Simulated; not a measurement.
# Relaxation around Mn on the Ca site in CaO

Mn on the Ca site in CaO, a crystal with space group Fm3̄m: neutral, in a supercell of 54 atoms whose total spin moment was set to 3 μB. The atoms were relaxed with r²SCAN.

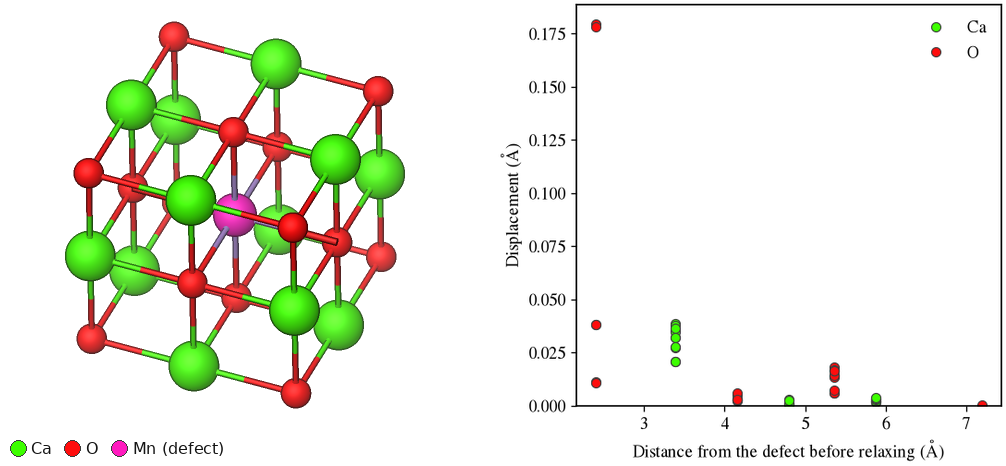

Left: the surroundings of the defect before relaxing, with arrows 8 times as long as the displacements. Right: how far each other atom moves.

The nearest neighbours of the Mn atom are six O. Their distance from it shrinks from 2.40 to 2.32 Å on average. They don't all do so alike: afterwards they lie between 2.22 and 2.39 Å away. The largest displacement of another atom is 0.18 Å; beyond 5.1 Å, half the shortest distance between a defect and its periodic image, no atom moves by more than 0.02 Å.

The run (relaxation of atoms, r2SCAN, spin-polarised, Ca26MnO27, 54 atoms, k-mesh 1×1×1, cutoff 500 eV) took 7.2 min on 4 threads of Arm Neoverse V2, shared host.
